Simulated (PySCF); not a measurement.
# One shape, several levels: H2O (SMILES O)

Wanted: a comparison of 6 runs (M06-2X/6-31G, PBE/6-31G, SVWN5/6-31G, UPBE0/6-31G, r2SCAN/6-31G, UMP2/6-31G) of H2O. Input form: a Python script.

The results are computed with PySCF 2.14.0.

8 further runs of the same task are left out: 8 set aside as unsound or not needed.

**What is known from experiment.**

The water molecule has been measured as vapour, isolated in solid neon, and enclosed singly in $\mathrm{C_{60}}$, where the cage alters its properties.

Infrared absorption of solid $\mathrm{H_2O@C_{60}}$ at 5 K puts the bending fundamental $\nu_2$ at $1569.2\ \mathrm{cm^{-1}}$ for ortho and $1571.0\ \mathrm{cm^{-1}}$ for para water, and the symmetric stretch $\nu_1$ at $3573.2$ and $3573.7\ \mathrm{cm^{-1}}$ respectively [2]. The antisymmetric stretch $\nu_3$, an average of two rovibrational lines, is $3659.6\ \mathrm{cm^{-1}}$ [2]. Combination bands lie at $5205.2$ ($\nu_2+\nu_3$), $6716.6$ ($2\nu_2+\nu_3$, 10 K) and $7065.8\ \mathrm{cm^{-1}}$ ($\nu_1+\nu_3$) [2]. The overtones $2\nu_2$, $3105.5\ \mathrm{cm^{-1}}$ at 10 K, and $2\nu_1$, $7027.0\ \mathrm{cm^{-1}}$, are estimates from para lines less their rotational energy [2]. Relative to free water, the cage lowers the bend and its overtone by 1.6% and the other frequencies by about 2.4% [2]. In solid neon at 6.5 K, a water band in the bending region appears at $1595.9\ \mathrm{cm^{-1}}$ [3]. Anharmonicity places the fundamentals of free water below its harmonic wavenumbers, by roughly $180\ \mathrm{cm^{-1}}$ for the stretches and $50\ \mathrm{cm^{-1}}$ for the bend, and the cage shift is additional.

The caged molecule also absorbs at $110\ \mathrm{cm^{-1}}$ through quantised motion of its centre of mass [2]. Fitted ground-state rotational constants, which absorb translation–rotation coupling, are $A=24.15\pm0.17$, $B=15.3\pm0.8$ and $C=8.48\pm0.07\ \mathrm{cm^{-1}}$ [2]. The dipole moment is $0.50\pm0.05$ D from infrared intensities, against $0.51\pm0.05$ D from earlier dielectric measurements [2]. Both are about a quarter of the free-molecule value, a reduction ascribed to the opposing dipole induced in the cage [2].

For $\mathrm{H_2{}^{17}O}$ vapour at 0.1–0.3 Pa, Lamb-dip spectroscopy gives $216698971.73\pm0.02$ MHz for the $1_{11}\leftarrow0_{00}$ line of the $(200)\leftarrow(000)$ overtone, with hyperfine structure removed [4]. This is a single rovibrational line, not the band origin. The $^{17}\mathrm{O}$ quadrupole coupling constants in the excited (200) state are $\chi_{aa}=-8.86\pm0.09$ and $\chi_{bb}=-1.86\pm0.14$ MHz, with $3\sigma$ uncertainties [4].

Electron impact gives an appearance energy of $12.6\pm0.5$ eV for $\mathrm{H_2O^+}$, measured on residual water from a copper carboxylate sample [5]. Emission from excited $\mathrm{H_2O^+}$ in high bending levels begins at $15.8\pm0.3$ eV, compared with an earlier $15.0\pm0.5$ eV [1]; these are not lowest ionisation energies.

Dissociation to $\mathrm{OH}(A\,^2\Sigma^+)$ has an emission threshold of $9.4\pm0.3$ eV, just above the thermochemical minimum, while an earlier measurement gave $9.0\pm0.3$ eV [1]. The two agree within their uncertainties. Balmer-$\alpha$ emission from the hydrogen fragment starts at $17.74\pm0.3$ eV, and emission from $\mathrm{OH^+}(A\,^3\Pi)$ at about $23.0\pm0.3$ eV [1]. The latter exceeds its thermochemical minimum by more than 1 eV, so it is better read as an onset of detectable emission than as a reaction energy.

Sources

[1] "Diagnostics of collisions between electrons and water molecules in near-ultraviolet and visible wavelengths" (2019, arXiv:1909.08878)
[2] "Infrared spectroscopy of endohedral water in C$_{60}$" (2021, arXiv:2102.06389)
[3] "Separate silicate and carbonaceous solids formed from mixed atomic and molecular species diffusing in neon ice" (2020, arXiv:2002.10728)
[4] "Hyperfine-Resolved Near-Infrared Spectra of H217O" (2021, doi:10.1021/acs.jpca.1c05681)
[5] "Electron interaction with copper(II) carboxylate compounds" (2018, doi:10.3762/bjnano.9.38)

This is context; the session makes no direct comparison.

### Step 1. Starting point

H2O: 3 atoms, total charge 0, spin state singlet. SMILES: `O`. The O1–H3 distance was set to 2.111 Å, away from the relaxed value. At this shape a bond of the SMILES string is far longer than usual.

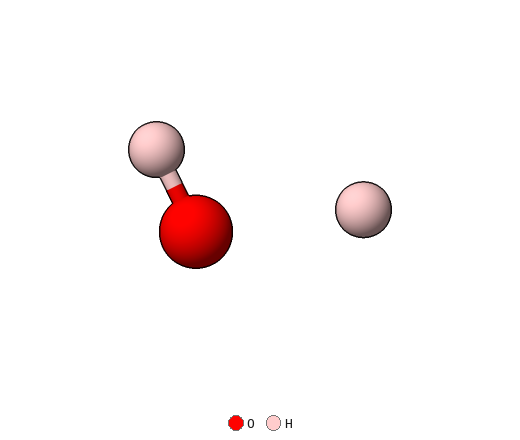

Viewed from a chosen angle; oxygen red, hydrogen pink.

### Step 2. The energy at M06-2X/6-31G (run 1)

The input, input.xyz:

```xyz
3
H2O
O     -0.469374     1.338718    -0.099682
H      0.299826     1.686918     0.356218
H     -0.163800    -0.748600    -0.174700
```

The input, input.py:

```python
from pyscf import gto, dft

mol = gto.M(
    atom='input.xyz',
    max_memory=1860,
    verbose=3,
    basis='6-31g',
)

calc0 = dft.RKS(mol)
calc0.xc = 'm06-2x'
calc0.grids.level = 5
calc0.conv_tol = 1e-10
calc0.kernel()
if not calc0.converged:
    calc0 = calc0.newton().run(calc0.mo_coeff, calc0.mo_occ)

e_final = calc0.e_tot
print('E = %.10f Eh' % e_final)
```

The run is started by

```
$ OMP_NUM_THREADS=1 python input.py
```

Log:

```text
converged SCF energy = -76.1443013377326
E = -76.1443013377 Eh
```

Wall time 1.7 s (1 thread of Intel Xeon Platinum 8375C at 2.90GHz (Ice Lake), shared host); peak memory 0.16 GiB.

### Step 3. A single-point energy at PBE/6-31G (run 2)

The input, job.py:

```python
from pyscf import gto, dft

system = gto.Mole()
system.atom = '''
O     -0.469374     1.338718    -0.099682
H      0.299826     1.686918     0.356218
H     -0.163800    -0.748600    -0.174700
'''
system.charge = 0
system.max_memory = 1860
system.basis = '6-31g'
system.spin = 0
system.verbose = 3
system.build()

ks = dft.RKS(system, xc='pbe')
ks.conv_tol = 1e-10
ks.grids.level = 5
ks.kernel()
if not ks.converged:
    ks = ks.newton().run(ks.mo_coeff, ks.mo_occ)

e_tot = ks.e_tot
print('Final energy', e_tot)
```

The run is started by

```
$ OMP_NUM_THREADS=1 python job.py
```

Log:

```text
converged SCF energy = -76.1275917329001
Final energy -76.12759173290006
```

Run time: 1.4 s. Hardware: 1 thread of Intel Xeon Platinum 8375C at 2.90GHz (Ice Lake), shared host; peak memory 0.15 GiB.

Runs 3 to 4 aren't shown in full; the table further down has their settings and results.

### Step 4. The energy at r2SCAN/6-31G (run 5)

The input, input.py:

```python
from pyscf import gto, dft

molecule = gto.M(
    atom=[
    ('O', (-0.469374, 1.338718, -0.099682)),
    ('H', (0.299826, 1.686918, 0.356218)),
    ('H', (-0.163800, -0.748600, -0.174700)),
],
    verbose=3,
    basis='6-31g',
    max_memory=1860,
)

mf = dft.RKS(molecule)
mf.xc = 'r2scan'
mf.conv_tol = 1e-10
mf.grids.level = 5
mf.kernel()
if not mf.converged:
    mf = mf.newton().run(mf.mo_coeff, mf.mo_occ)

etot = mf.e_tot
print('Final energy', etot)
```

The run is started by

```
$ OMP_NUM_THREADS=1 python input.py
```

Log:

```text
converged SCF energy = -76.1588913793139
Final energy -76.15889137931394
```

Wall time 1.7 s (1 thread of Intel Xeon Platinum 8375C at 2.90GHz (Ice Lake), shared host); peak memory 0.16 GiB.

### Step 5. The energy at UMP2/6-31G (run 6)

The input, mol.xyz:

```xyz
3

O     -0.469374     1.338718    -0.099682
H      0.299826     1.686918     0.356218
H     -0.163800    -0.748600    -0.174700
```

The input, run.py:

```python
from pyscf import gto, scf, mp

mol = gto.M(
    atom='mol.xyz',
    basis='6-31g',
    spin=0,
    verbose=4,
    max_memory=1860,
)

mf = scf.UHF(mol)
mf.conv_tol = 1e-10
mf.kernel()
if not mf.converged:
    mf = mf.newton().run(mf.mo_coeff, mf.mo_occ)
for _ in range(3):
    mo, _, stable, _ = mf.stability(return_status=True)
    if stable:
        break
    mf.kernel(mf.make_rdm1(mo, mf.mo_occ))

pt = mp.MP2(mf, frozen=1).run()
etot = pt.e_tot
print('E = %.10f Eh' % etot)
```

The run is started by

```
$ OMP_NUM_THREADS=1 python run.py
```

Log:

```text
PySCF version 2.14.0

[INPUT] num. atoms = 3
[INPUT] num. electrons = 10
[INPUT] charge = 0
[INPUT] spin (= nelec alpha-beta = 2S) = 0
[INPUT] symmetry False subgroup None
[INPUT] Mole.unit = angstrom
[INPUT] Symbol           X                Y                Z      unit          X                Y                Z       unit  Magmom
[INPUT]  1 O     -0.469374000000   1.338718000000  -0.099682000000 AA   -0.886988309992   2.529810378025  -0.188371679549 Bohr   0.0
[INPUT]  2 H      0.299826000000   1.686918000000   0.356218000000 AA    0.566589025024   3.187813014599   0.673154460640 Bohr   0.0
[INPUT]  3 H     -0.163800000000  -0.748600000000  -0.174700000000 AA   -0.309537139204  -1.414648976849  -0.330135153962 Bohr   0.0

[... 76 lines left out ...]
converged SCF energy = -75.7466586943957  <S^2> = 4.1379256e-10  2S+1 = 1
[... 64 lines left out ...]
converged SCF energy = -75.8633044839082  <S^2> = 0.94073979  2S+1 = 2.1824205
[... 3 lines left out ...]
******** <class 'pyscf.mp.ump2.UMP2'> ********
nocc = (np.int64(4), np.int64(4)), nmo = (12, 12)
frozen orbitals 1
E(UMP2) = -75.9534054715461  E_corr = -0.0901009876378867
E(SCS-UMP2) = -75.952938985405  E_corr = -0.0896345014968323
E_corr(same-spin) = -0.0213307888484212
E_corr(oppo-spin) = -0.0687701987894655
E = -75.9534054715 Eh
```

Wall time 0.71 s (1 thread of Intel Xeon Platinum 8375C at 2.90GHz (Ice Lake), shared host); peak memory 0.12 GiB.

### Step 6. The series

```csv
run,level,follow instability,integration grid,energy (Eh),dipole moment (D) of the reference,HOMO energy (eV),LUMO energy (eV),wall time
1,M06-2X/6-31G,–,5,-76.144301,2.36,-9.85,-3.64,1.7 s
2,PBE/6-31G,–,5,-76.127592,2.08,-6.00,-5.49,1.4 s
3,SVWN5/6-31G,–,5,-75.641723,2.26,-5.92,-5.47,1.3 s
4,UPBE0/6-31G,yes,5,-76.139102,1.92,-8.19,-3.24,7.2 s
5,r2SCAN/6-31G,–,5,-76.158891,2.18,-6.57,-5.54,1.7 s
6,UMP2/6-31G,yes,–,-75.953405,2.11,-13.20,3.00,0.71 s
```

### Step 7. Outcome

| quantity | value |
| --- | --- |
| run 6: total energy | -75.95341 Eh |
| run 6: dipole moment (Hartree–Fock density) | 2.11 D |
| run 6: HOMO energy (Hartree–Fock orbitals) | -13.20 eV |
| run 6: LUMO energy (Hartree–Fock orbitals) | 3.00 eV |
| run 6: HOMO–LUMO gap (Hartree–Fock orbitals) | 16.19 eV |
| run 6: correlation energy (1 core orbital frozen) | -90.1 mEh |
| run 6: ⟨S²⟩ of the reference determinant | 0.941 |

In words: Over runs 1, 2, 3, 4, 5 the dipole moment (its size) runs from 1.92 D (UPBE0/6-31G) to 2.36 D (M06-2X/6-31G). Over runs 1, 2, 3, 4, 5 the HOMO–LUMO gap runs from 0.45 eV (SVWN5/6-31G) to 6.21 eV (M06-2X/6-31G). Totals of different functionals can't be ranked against each other. In runs 1, 2, 3, 5 a closed-shell determinant meets a far-stretched bond, which it describes badly. Spin contamination of the reference: run 6 ⟨S²⟩ = 0.94, run 4 ⟨S²⟩ = 0.79. Where it is this large, the reference is a mixture of spin states, and values that rest on it are in doubt. All runs together took 14 s, the longest 7.2 s.
